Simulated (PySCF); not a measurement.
**C₃H₇F: NMR shifts at several levels of theory**

How much do the NMR shifts of C₃H₇F (`CC(C)F`) depend on the level of theory, and what does each level cost?

Computed with PySCF 2.14.0, with density-fitted response routines of our own, on a single molecule in the gas phase. Atoms are numbered from 0 throughout.

**The experiment to reproduce.**

From Pretsch, Buehlmann, Badertscher, Structure Determination of Organic Compounds, 4th ed. (2009), for a solution: ¹³C shift of C1 against TMS 87.3 ppm; ¹³C shift of C0, C2 against TMS 22.6 ppm; ¹H shift of H7 against TMS 4.84 ppm; ¹H shift of H4, H5, H6, H8, H9, H10 against TMS 1.34 ppm.

G. Saielli, R. Bini, A. Bagno, Computational 19F NMR. 2. Organic compounds, RSC Adv. 2014, ESI (exp. from Berger-Braun-Kalinowski 1994 and Everett 1995) reports: ¹⁹F shift of F3 against CFCl3 (phase not stated) -165.2 ppm.

The runs below are set against these values where they give the same quantity.

## 1. The molecule as given

11 atoms, charge 0, multiplicity 1; geometry from: MMFF94s.

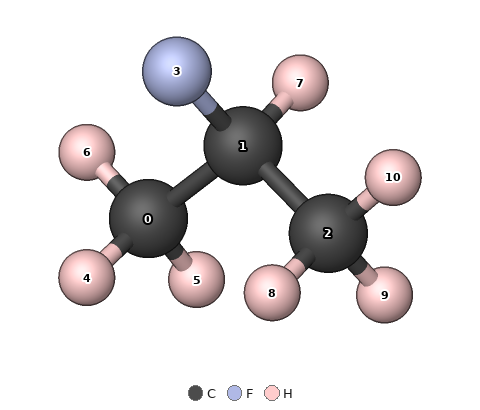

The starting geometry (carbon dark grey, fluorine light blue, hydrogen pink), atoms numbered.

## 2. Relaxing the molecule at PBE0-D3(BJ)/def2-SVP

The job: settings as JSON, then the geometry in Å.

```
{"job": {"xc": "PBE0", "basis": "def2-SVP", "d3": "d3bj", "grid": 1, "kind": "geom"}, "charge": 0, "multiplicity": 1}
C     -1.184652    -0.447325     0.207983
C     -0.119529     0.546191    -0.213996
C      1.278269    -0.032283    -0.108368
F     -0.196269     1.628746     0.608828
H     -1.039014    -0.755591     1.248527
H     -1.173984    -1.337611    -0.427813
H     -2.175268     0.014528     0.147073
H     -0.309131     0.893500    -1.234470
H      1.500399    -0.327660     0.922351
H      1.399368    -0.903960    -0.758349
H      2.019811     0.721467    -0.391766
```

Output:

```text
step   0  E = -217.97769372  max force = 0.020702
step   1  E = -217.97854411  max force = 0.002843
step   2  E = -217.97858275  max force = 0.000414
step   3  E = -217.97858568  max force = 0.000168
optimisation converged
```

Run time: 12 s. Hardware: 1 thread, shared host.

Step by step:

```csv
step,energy from step 0 (eV),largest force component (eV/Å)
0,0.0000,1.0645
1,-0.0231,0.1462
2,-0.0242,0.0213
3,-0.0243,0.0086
```

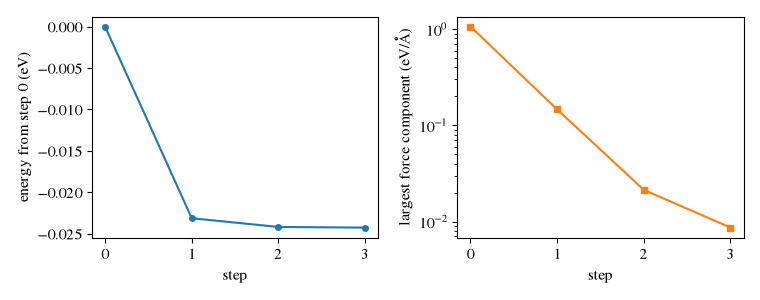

Energy and force, step by step.

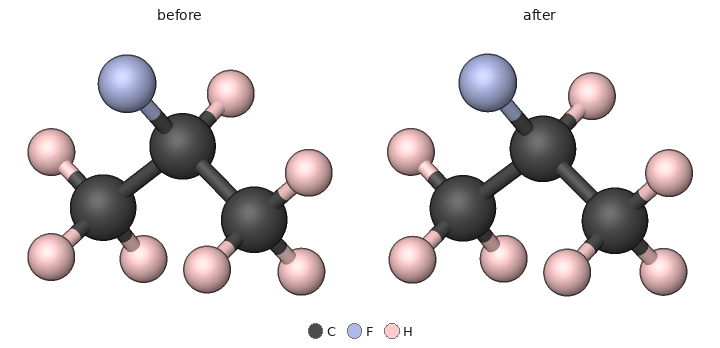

Before and after, at one scale.

Distances of close pairs at the start and the end, largest changes first:

```csv
bond,before (Å),after (Å),change (Å)
C1–F3,1.362,1.385,+0.024
C1–H7,1.095,1.106,+0.011
C0–H5,1.094,1.100,+0.006
C2–H9,1.094,1.100,+0.006
C2–H8,1.095,1.101,+0.006
C0–H4,1.095,1.101,+0.006
C0–C1,1.516,1.512,-0.005
C1–C2,1.516,1.512,-0.005
```

The end geometry stands in the next job.

```csv
at the end point,value
point group (found at 0.08 Å tolerance),Cs
"rotational constants (GHz, main isotopes)","8.786, 8.127, 4.822"
dipole moment (D),1.78
```

## 3. NMR shieldings: WP04/pcSseg-2

The job: settings as JSON, then the geometry in Å.

```
{"job": {"kind": "nmr", "xc": "WP04", "basis": "pcSseg-2", "pop": false}, "charge": 0, "multiplicity": 1}
C     -1.193117    -0.442926     0.212738
C     -0.114976     0.530563    -0.205169
C      1.285586    -0.029035    -0.105112
F     -0.197973     1.651871     0.604334
H     -1.027380    -0.774730     1.249340
H     -1.194041    -1.328668    -0.439770
H     -2.183207     0.031767     0.156277
H     -0.304855     0.872969    -1.239405
H      1.493883    -0.354562     0.925788
H      1.410129    -0.893296    -0.774326
H      2.025847     0.735143    -0.382236
```

With the program's defaults for keys left out, this is: GIAO WP04/pcSseg-2 NMR shielding, non-relativistic, gas phase.

Output:

```text
coarse grid: 8688 points
cycle   1  E = -223.2185572821  dE =  1.316e-01  |g| = 8.778e-01  |ddm| = 1.899e+00
cycle   2  E = -223.0624476005  dE =  1.561e-01  |g| = 1.325e+00  |ddm| = 1.277e+00
cycle   3  E = -223.3489045658  dE = -2.865e-01  |g| = 1.603e-01  |ddm| = 9.052e-01
cycle   4  E = -223.3533900204  dE = -4.485e-03  |g| = 4.561e-02  |ddm| = 1.008e-01
cycle   5  E = -223.3538591905  dE = -4.692e-04  |g| = 6.444e-03  |ddm| = 3.017e-02
cycle   6  E = -223.3538666198  dE = -7.429e-06  |g| = 1.624e-03  |ddm| = 5.841e-03
final grid: 82832 points
cycle   7  E = -223.3585923830  dE = -1.425e-04  |g| = 1.004e-02  |ddm| = 5.951e-02
cycle   8  E = -223.3585690232  dE =  2.336e-05  |g| = 1.507e-02  |ddm| = 1.289e-02
cycle   9  E = -223.3586135652  dE = -4.454e-05  |g| = 1.566e-03  |ddm| = 7.489e-03
cycle  10  E = -223.3586139116  dE = -3.464e-07  |g| = 5.520e-04  |ddm| = 1.140e-03
cycle  11  E = -223.3586139661  dE = -5.446e-08  |g| = 5.464e-05  |ddm| = 3.177e-04
cycle  12  E = -223.3586139665  dE = -4.790e-10  |g| = 1.033e-05  |ddm| = 3.891e-05
converged SCF energy = -223.3586139665

GIAO shielding tensors (ppm)
atom      isotropic    diamagn.    paramagn.     s11        s22        s33       span
  0 C      147.182     243.151     -95.969    132.093    139.160    170.293     38.200
  1 C       78.067     237.366    -159.299     37.455     59.231    137.516    100.060
  2 C      147.170     243.144     -95.974    132.055    139.168    170.287     38.232
  3 F      367.999     472.228    -104.229    344.274    360.741    398.984     54.710
  4 H       30.409      30.679      -0.269     27.570     29.204     34.453      6.883
  5 H       30.645      30.778      -0.133     27.180     28.790     35.965      8.784
  6 H       30.087      29.302       0.785     26.770     28.047     35.442      8.672
  7 H       27.066      29.903      -2.838     25.318     26.217     29.662      4.343
  8 H       30.409      30.681      -0.272     27.570     29.207     34.450      6.880
  9 H       30.645      30.776      -0.131     27.182     28.787     35.966      8.784
 10 H       30.087      29.302       0.785     26.772     28.049     35.441      8.670
```

It took 26 s on 1 thread, shared host.

The references, computed at this level on geometries of the same kind, shield at (ppm): ¹H TMS 31.61, ¹³C TMS 172.1, ¹⁹F CFCl3 177.3. Their shielding less the atom's gives the shift. The references are single molecules in the gas phase, so shifts against H2O, NH3, PH3, H3PO4 or CFCl3 are not on the usual liquid scales and can be off by tens of ppm. Atoms listed in one row are averaged.

```csv
atoms,environment,σ (ppm),δ (ppm),measured
C1,sp3 CH bonded to F,78.1,94.0,87.3 [a]
"C0, C2",methyl carbon,147.2,24.9,22.6 [a]
H7,hydrogen on an sp3 CH bonded to F,27.07,4.55,4.84 [a]
"H4, H5, H6, H8, H9, H10",hydrogen on a methyl carbon,30.38,1.23,1.34 [a]
F3,fluorine on an sp3 carbon,368.0,-190.7,-165.2 [b]
```

Measured values: [a] solution, not stated per compound (mostly CDCl3 or CCl4); Pretsch, Buehlmann, Badertscher, Structure Determination of Organic Compounds, 4th ed. (2009), against TMS; [b] G. Saielli, R. Bini, A. Bagno, Computational 19F NMR. 2. Organic compounds, RSC Adv. 2014, ESI (exp. from Berger-Braun-Kalinowski 1994 and Everett 1995), against CFCl3.

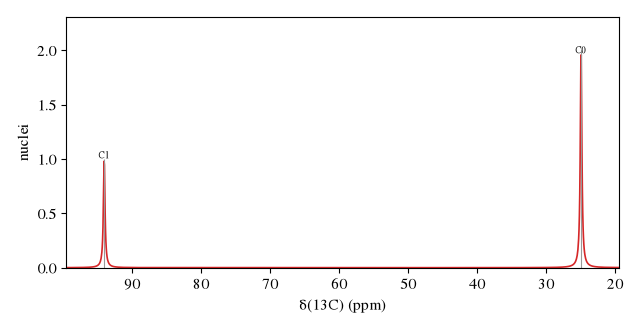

¹³C lines at the computed shifts, without couplings. Lines are broadened to a width of 0.28 ppm (Lorentzian).

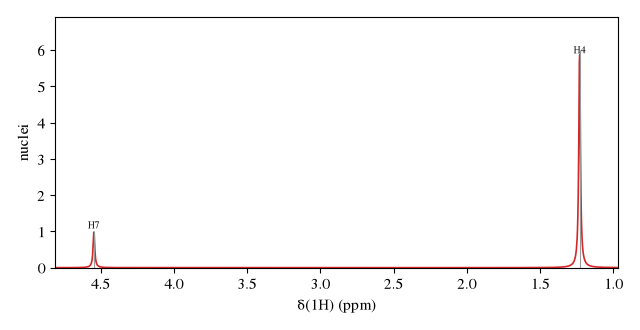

¹H lines at the computed shifts, without couplings. Lines are broadened to a width of 0.01 ppm (Lorentzian).

## 4. Shielding tensors: B97-2/pcSseg-2

Same as in step 3 but for these lines:

```diff
@@ -1,2 +1,2 @@
-{"job": {"kind": "nmr", "xc": "WP04", "basis": "pcSseg-2", "pop": false}, "charge": 0, "multiplicity": 1}
+{"job": {"kind": "nmr", "xc": "B97-2", "basis": "pcSseg-2", "pop": false}, "charge": 0, "multiplicity": 1}
 C     -1.193117    -0.442926     0.212738
```

Method: GIAO B97-2/pcSseg-2 NMR shielding, non-relativistic, gas phase.

Output:

```text
coarse grid: 8688 points
cycle   1  E = -218.3398985342  dE =  1.569e-01  |g| = 5.655e-01  |ddm| = 1.956e+00
cycle   2  E = -218.2963838829  dE =  4.351e-02  |g| = 7.953e-01  |ddm| = 7.919e-01
cycle   3  E = -218.3975920749  dE = -1.012e-01  |g| = 8.475e-02  |ddm| = 4.935e-01
cycle   4  E = -218.3988474765  dE = -1.255e-03  |g| = 2.675e-02  |ddm| = 5.407e-02
cycle   5  E = -218.3989993203  dE = -1.518e-04  |g| = 3.498e-03  |ddm| = 1.794e-02
cycle   6  E = -218.3990014012  dE = -2.081e-06  |g| = 7.084e-04  |ddm| = 3.058e-03
final grid: 82832 points
cycle   7  E = -218.3975358733  dE = -1.005e-04  |g| = 5.582e-03  |ddm| = 5.048e-02
cycle   8  E = -218.3975330980  dE =  2.775e-06  |g| = 6.973e-03  |ddm| = 7.018e-03
cycle   9  E = -218.3975405977  dE = -7.500e-06  |g| = 7.047e-04  |ddm| = 4.006e-03
cycle  10  E = -218.3975406566  dE = -5.896e-08  |g| = 3.403e-04  |ddm| = 5.051e-04
cycle  11  E = -218.3975406834  dE = -2.672e-08  |g| = 3.211e-05  |ddm| = 2.110e-04
cycle  12  E = -218.3975406835  dE = -1.664e-10  |g| = 6.951e-06  |ddm| = 2.539e-05
converged SCF energy = -218.3975406835

GIAO shielding tensors (ppm)
atom      isotropic    diamagn.    paramagn.     s11        s22        s33       span
  0 C      158.756     243.927     -85.171    143.340    150.154    182.773     39.433
  1 C       93.887     237.626    -143.739     55.503     74.975    151.184     95.681
  2 C      158.744     243.926     -85.182    143.303    150.161    182.769     39.466
  3 F      366.549     468.971    -102.422    345.508    363.492    390.647     45.139
  4 H       30.231      30.371      -0.140     27.267     28.923     34.503      7.236
  5 H       30.383      30.390      -0.007     26.689     28.418     36.042      9.353
  6 H       29.834      29.028       0.806     26.285     27.607     35.610      9.325
  7 H       26.687      29.772      -3.085     24.778     25.738     29.545      4.767
  8 H       30.231      30.373      -0.143     27.266     28.926     34.499      7.233
  9 H       30.383      30.389      -0.006     26.691     28.414     36.044      9.352
 10 H       29.835      29.029       0.805     26.286     27.609     35.609      9.322
```

Wall time 26 s (1 thread, shared host).

This run: δ C1 89.6, C0 24.7, F3 -189.1, H7 4.67, H4 1.21 ppm (means over like atoms).

## 5. NMR shieldings: BHandHLYP/pcSseg-2

Same as in step 4 but for these lines:

```diff
@@ -1,2 +1,2 @@
-{"job": {"kind": "nmr", "xc": "B97-2", "basis": "pcSseg-2", "pop": false}, "charge": 0, "multiplicity": 1}
+{"job": {"kind": "nmr", "xc": "BHandHLYP", "basis": "pcSseg-2", "pop": false}, "charge": 0, "multiplicity": 1}
 C     -1.193117    -0.442926     0.212738
```

With the program's defaults for keys left out, this is: GIAO BHandHLYP/pcSseg-2 NMR shielding, non-relativistic, gas phase.

Output:

```text
coarse grid: 8688 points
cycle   1  E = -218.3007355424  dE =  2.485e-01  |g| = 5.179e-01  |ddm| = 1.929e+00
cycle   2  E = -218.3048644715  dE = -4.129e-03  |g| = 5.592e-01  |ddm| = 5.201e-01
cycle   3  E = -218.3501812203  dE = -4.532e-02  |g| = 5.005e-02  |ddm| = 2.590e-01
cycle   4  E = -218.3505447240  dE = -3.635e-04  |g| = 2.250e-02  |ddm| = 3.205e-02
cycle   5  E = -218.3506585039  dE = -1.138e-04  |g| = 3.324e-03  |ddm| = 1.689e-02
cycle   6  E = -218.3506608657  dE = -2.362e-06  |g| = 2.763e-04  |ddm| = 2.180e-03
final grid: 82832 points
cycle   7  E = -218.3536393297  dE = -3.533e-05  |g| = 3.106e-03  |ddm| = 2.691e-02
cycle   8  E = -218.3536395921  dE = -2.624e-07  |g| = 2.980e-03  |ddm| = 3.452e-03
cycle   9  E = -218.3536412469  dE = -1.655e-06  |g| = 3.543e-04  |ddm| = 1.504e-03
cycle  10  E = -218.3536412605  dE = -1.356e-08  |g| = 1.662e-04  |ddm| = 2.636e-04
cycle  11  E = -218.3536412655  dE = -5.059e-09  |g| = 1.160e-05  |ddm| = 1.022e-04
cycle  12  E = -218.3536412656  dE = -2.967e-11  |g| = 2.750e-06  |ddm| = 1.539e-05
converged SCF energy = -218.3536412656

GIAO shielding tensors (ppm)
atom      isotropic    diamagn.    paramagn.     s11        s22        s33       span
  0 C      159.395     240.520     -81.125    143.530    151.242    183.412     39.882
  1 C       96.576     235.133    -138.558     59.027     77.906    152.794     93.767
  2 C      159.383     240.519     -81.136    143.493    151.249    183.407     39.915
  3 F      378.118     469.031     -90.913    357.047    377.841    399.465     42.418
  4 H       30.259      30.054       0.205     27.183     28.909     34.685      7.502
  5 H       30.480      30.166       0.314     26.735     28.457     36.247      9.512
  6 H       29.873      29.062       0.811     26.237     27.613     35.770      9.533
  7 H       26.935      29.711      -2.775     24.996     25.902     29.908      4.912
  8 H       30.259      30.056       0.203     27.183     28.912     34.682      7.499
  9 H       30.480      30.166       0.314     26.737     28.453     36.248      9.511
 10 H       29.874      29.063       0.811     26.238     27.614     35.769      9.531
```

It took 26 s on 1 thread, shared host.

In short: δ C1 87.7, C0 24.9, F3 -176.1, H7 4.51, H4 1.24 ppm (means over like atoms).

## 6. Nuclear shieldings: CAM-B3LYP/pcSseg-2

Same as in step 5 but for these lines:

```diff
@@ -1,2 +1,2 @@
-{"job": {"kind": "nmr", "xc": "BHandHLYP", "basis": "pcSseg-2", "pop": false}, "charge": 0, "multiplicity": 1}
+{"job": {"kind": "nmr", "xc": "CAM-B3LYP", "basis": "pcSseg-2", "pop": false}, "charge": 0, "multiplicity": 1}
 C     -1.193117    -0.442926     0.212738
```

Method: GIAO CAM-B3LYP/pcSseg-2 NMR shielding, non-relativistic, gas phase.

Output:

```text
coarse grid: 8688 points
cycle   1  E = -218.3243117840  dE =  2.486e-01  |g| = 5.438e-01  |ddm| = 1.931e+00
cycle   2  E = -218.3108411600  dE =  1.347e-02  |g| = 6.774e-01  |ddm| = 5.866e-01
cycle   3  E = -218.3758210300  dE = -6.498e-02  |g| = 5.852e-02  |ddm| = 3.111e-01
cycle   4  E = -218.3763525176  dE = -5.315e-04  |g| = 2.269e-02  |ddm| = 3.609e-02
cycle   5  E = -218.3764634026  dE = -1.109e-04  |g| = 3.546e-03  |ddm| = 1.713e-02
cycle   6  E = -218.3764660201  dE = -2.618e-06  |g| = 2.977e-04  |ddm| = 2.553e-03
final grid: 82832 points
cycle   7  E = -218.3802569332  dE = -6.010e-05  |g| = 4.248e-03  |ddm| = 2.825e-02
cycle   8  E = -218.3802566877  dE =  2.455e-07  |g| = 4.595e-03  |ddm| = 4.561e-03
cycle   9  E = -218.3802603750  dE = -3.687e-06  |g| = 5.804e-04  |ddm| = 2.155e-03
cycle  10  E = -218.3802604121  dE = -3.710e-08  |g| = 2.509e-04  |ddm| = 4.172e-04
cycle  11  E = -218.3802604236  dE = -1.156e-08  |g| = 1.858e-05  |ddm| = 1.553e-04
cycle  12  E = -218.3802604237  dE = -7.441e-11  |g| = 3.061e-06  |ddm| = 2.502e-05
converged SCF energy = -218.3802604237

GIAO shielding tensors (ppm)
atom      isotropic    diamagn.    paramagn.     s11        s22        s33       span
  0 C      157.220     240.131     -82.911    140.413    148.359    182.887     42.473
  1 C       91.176     234.039    -142.864     51.687     71.012    150.828     99.141
  2 C      157.208     240.130     -82.923    140.374    148.366    182.882     42.508
  3 F      367.770     468.913    -101.143    345.540    367.636    390.133     44.593
  4 H       30.153      29.896       0.257     27.183     28.860     34.415      7.232
  5 H       30.331      29.999       0.332     26.632     28.360     36.000      9.368
  6 H       29.756      29.175       0.581     26.194     27.530     35.543      9.349
  7 H       26.659      29.504      -2.845     24.765     25.726     29.486      4.720
  8 H       30.152      29.898       0.255     27.183     28.863     34.411      7.228
  9 H       30.331      29.999       0.332     26.634     28.357     36.001      9.367
 10 H       29.756      29.176       0.581     26.196     27.531     35.543      9.347
```

Wall time 36 s (1 thread, shared host).

In short: δ C1 91.4, C0 25.3, F3 -181.8, H7 4.68, H4 1.26 ppm (means over like atoms).

## 7. Nuclear shieldings: wB97X-D/pcSseg-2

Same as in step 6 but for these lines:

```diff
@@ -1,2 +1,2 @@
-{"job": {"kind": "nmr", "xc": "CAM-B3LYP", "basis": "pcSseg-2", "pop": false}, "charge": 0, "multiplicity": 1}
+{"job": {"kind": "nmr", "xc": "wB97X-D", "basis": "pcSseg-2", "pop": false}, "charge": 0, "multiplicity": 1}
 C     -1.193117    -0.442926     0.212738
```

Level: GIAO wB97X-D/pcSseg-2 NMR shielding, non-relativistic, gas phase.

Output:

```text
coarse grid: 8688 points
cycle   1  E = -218.3519579524  dE =  2.719e-01  |g| = 5.371e-01  |ddm| = 1.953e+00
cycle   2  E = -218.3498717183  dE =  2.086e-03  |g| = 6.171e-01  |ddm| = 5.032e-01
cycle   3  E = -218.4023310014  dE = -5.246e-02  |g| = 4.710e-02  |ddm| = 2.492e-01
cycle   4  E = -218.4026961175  dE = -3.651e-04  |g| = 1.852e-02  |ddm| = 3.067e-02
cycle   5  E = -218.4027723290  dE = -7.621e-05  |g| = 3.324e-03  |ddm| = 1.508e-02
cycle   6  E = -218.4027748944  dE = -2.565e-06  |g| = 3.977e-04  |ddm| = 2.828e-03
final grid: 82832 points
cycle   7  E = -218.4055445547  dE = -2.056e-04  |g| = 9.925e-03  |ddm| = 4.612e-02
cycle   8  E = -218.4055422917  dE =  2.263e-06  |g| = 1.137e-02  |ddm| = 9.692e-03
cycle   9  E = -218.4055606999  dE = -1.841e-05  |g| = 6.684e-04  |ddm| = 4.286e-03
cycle  10  E = -218.4055607668  dE = -6.687e-08  |g| = 3.593e-04  |ddm| = 7.140e-04
cycle  11  E = -218.4055607960  dE = -2.917e-08  |g| = 2.874e-05  |ddm| = 2.603e-04
cycle  12  E = -218.4055607964  dE = -3.671e-10  |g| = 6.961e-06  |ddm| = 6.666e-05
converged SCF energy = -218.4055607964

GIAO shielding tensors (ppm)
atom      isotropic    diamagn.    paramagn.     s11        s22        s33       span
  0 C      159.407     243.302     -83.895    143.389    151.055    183.777     40.388
  1 C       94.559     237.054    -142.495     55.376     74.816    153.486     98.109
  2 C      159.393     243.312     -83.919    143.347    151.057    183.775     40.428
  3 F      370.397     468.035     -97.638    347.835    370.318    393.038     45.203
  4 H       30.199      30.223      -0.024     27.152     28.877     34.566      7.414
  5 H       30.392      30.256       0.136     26.647     28.381     36.147      9.500
  6 H       29.827      29.058       0.769     26.212     27.572     35.697      9.484
  7 H       26.743      29.743      -3.000     24.842     25.753     29.635      4.793
  8 H       30.198      30.224      -0.027     27.151     28.879     34.562      7.411
  9 H       30.394      30.256       0.137     26.650     28.380     36.150      9.500
 10 H       29.828      29.061       0.767     26.214     27.574     35.695      9.481
```

It took 34 s on 1 thread, shared host.

Key values: δ C1 89.9, C0 25.0, F3 -184.0, H7 4.61, H4 1.22 ppm (means over like atoms).

## 8. Shielding tensors: LC-wPBE/pcSseg-2

Same as in step 7 but for these lines:

```diff
@@ -1,2 +1,2 @@
-{"job": {"kind": "nmr", "xc": "wB97X-D", "basis": "pcSseg-2", "pop": false}, "charge": 0, "multiplicity": 1}
+{"job": {"kind": "nmr", "xc": "LC-wPBE", "basis": "pcSseg-2", "pop": false}, "charge": 0, "multiplicity": 1}
 C     -1.193117    -0.442926     0.212738
```

With the program's defaults for keys left out, this is: GIAO LC-wPBE/pcSseg-2 NMR shielding, non-relativistic, gas phase.

Output:

```text
coarse grid: 8688 points
cycle   1  E = -218.2933737076  dE =  3.364e-01  |g| = 5.465e-01  |ddm| = 1.933e+00
cycle   2  E = -218.2976850997  dE = -4.311e-03  |g| = 6.054e-01  |ddm| = 4.878e-01
cycle   3  E = -218.3469566321  dE = -4.927e-02  |g| = 4.333e-02  |ddm| = 2.305e-01
cycle   4  E = -218.3473068079  dE = -3.502e-04  |g| = 1.700e-02  |ddm| = 3.285e-02
cycle   5  E = -218.3473739985  dE = -6.719e-05  |g| = 4.150e-03  |ddm| = 1.669e-02
cycle   6  E = -218.3473779734  dE = -3.975e-06  |g| = 5.140e-04  |ddm| = 3.337e-03
final grid: 82832 points
cycle   7  E = -218.3500236959  dE = -1.189e-04  |g| = 8.431e-03  |ddm| = 3.798e-02
cycle   8  E = -218.3500233059  dE =  3.900e-07  |g| = 9.315e-03  |ddm| = 6.979e-03
cycle   9  E = -218.3500349929  dE = -1.169e-05  |g| = 5.058e-04  |ddm| = 3.259e-03
cycle  10  E = -218.3500350495  dE = -5.663e-08  |g| = 2.443e-04  |ddm| = 6.032e-04
cycle  11  E = -218.3500350529  dE = -3.384e-09  |g| = 2.960e-05  |ddm| = 1.665e-04
cycle  12  E = -218.3500350532  dE = -3.537e-10  |g| = 5.755e-06  |ddm| = 5.763e-05
converged SCF energy = -218.3500350532

GIAO shielding tensors (ppm)
atom      isotropic    diamagn.    paramagn.     s11        s22        s33       span
  0 C      163.376     241.612     -78.237    147.059    155.713    187.354     40.295
  1 C       98.221     235.759    -137.538     57.904     76.766    159.992    102.088
  2 C      163.366     241.619     -78.253    147.024    155.722    187.352     40.328
  3 F      377.925     467.580     -89.655    354.508    381.012    398.255     43.746
  4 H       30.129      30.074       0.054     26.900     28.757     34.729      7.829
  5 H       30.358      30.110       0.248     26.458     28.248     36.369      9.911
  6 H       29.779      29.113       0.666     26.032     27.437     35.868      9.836
  7 H       26.698      29.668      -2.970     24.734     25.609     29.752      5.019
  8 H       30.128      30.077       0.051     26.899     28.760     34.726      7.826
  9 H       30.358      30.110       0.248     26.459     28.244     36.370      9.911
 10 H       29.780      29.115       0.664     26.034     27.438     35.868      9.834
```

Wall time 48 s (1 thread, shared host).

In short: δ C1 90.1, C0 24.9, F3 -174.3, H7 4.62, H4 1.23 ppm (means over like atoms).

[end of part 1 of 2]
